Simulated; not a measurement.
# Single-point calculation of CH₅F₂NZr

System: CH₅F₂NZr.
Method: RKS SPW92/def2-TZVPD.

The geometry comes from this level: PBE0-D4/def2-TZVP.

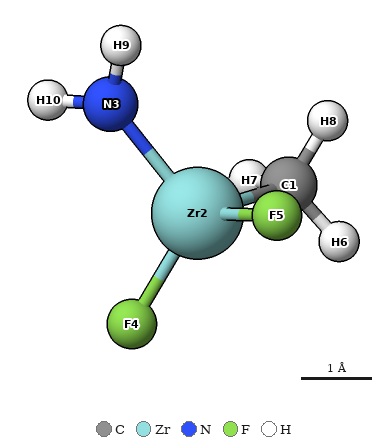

Figure 1. The input geometry (ball-and-stick view, seen at a tilt; atoms are numbered from 1 in the order of the input). Sticks mark near contacts. Bond lengths as drawn: C–H 1.10 Å, C–Zr 2.22 Å, F–Zr 1.91 Å, H–N 1.01 Å and N–Zr 2.02 Å.

Input file
```yaml
crystal:
  periodic: [false, false, false]
  atoms:
    - {symbol: C, position_ang: [-1.532590, -0.406221, 0.203630]}
    - {symbol: Zr, position_ang: [0.284911, 0.573115, -0.611251]}
    - {symbol: N, position_ang: [1.811090, -0.154690, 0.490801]}
    - {symbol: F, position_ang: [0.419834, -0.010492, -2.423896]}
    - {symbol: F, position_ang: [0.053047, 2.441691, -0.296284]}
    - {symbol: H, position_ang: [-2.423199, -0.065216, -0.338629]}
    - {symbol: H, position_ang: [-1.481491, -1.496211, 0.109662]}
    - {symbol: H, position_ang: [-1.677222, -0.172710, 1.263798]}
    - {symbol: H, position_ang: [2.179859, 0.261094, 1.336168]}
    - {symbol: H, position_ang: [2.365751, -0.970359, 0.266004]}
basis:
  gaussian: {orbitals: def2-TZVPD}
hamiltonian: {xc: {name: SPW92}, pseudopotentials: {relativity: scalar}}
```

Launch command:
```bash
dft run in.yaml --threads 4 --pin off --events-out ev --progress --plain --max-ram 10444MiB
```

The program's output
```
Functional definition: SPW92
  name "SPW92"
  cite "Dirac, Proc. Camb. Phil. Soc. 26, 376 (1930) doi:10.1017/S0305004100016108"
  cite "Slater, Phys. Rev. 81, 385 (1951) doi:10.1103/PhysRev.81.385"
  cite "Perdew & Wang, Phys. Rev. B 45, 13244 (1992) doi:10.1103/PhysRevB.45.13244"
  exchange = slater_x
  correlation = pw_c
1323 factors; their error is unknown
mean field evaluation 1: about -9252.5992 eV, gradient 1.1e2 eV
mean field evaluation 2: about -9118.1028 eV, gradient 2.6e2 eV
mean field evaluation 4: about -9275.5968 eV, gradient 3.0e1 eV
mean field evaluation 8: about -9277.4379 eV, gradient 5.3e-1 eV
mean field evaluation 16: about -9277.4231 eV, gradient 2.2e-3 eV
mean field -9277.42310080 eV, -340.9390104910 hartree, gradient 3.4e-5 eV, S^2 0.000000; 0 other end points of the search recorded, 0 dependent functions left out
reference -9277.42316715 eV, -340.9390129295 hartree; 24, 24 occupied and 215, 215 virtual orbitals, 1323 factors
Total energy: -9277.42316715 eV, -340.9390129295 hartree
Relativity: scalar
```

Summary

- outcome: converged
- total energy: −9277.4232 eV
- SCF solution under orbital rotations: stable
- hardware: 4 threads of Arm Neoverse V1, 23 GiB of memory available, shared host
- wall time: 1.8 s (CPU time 6 s)
- peak memory: 0.3 GiB
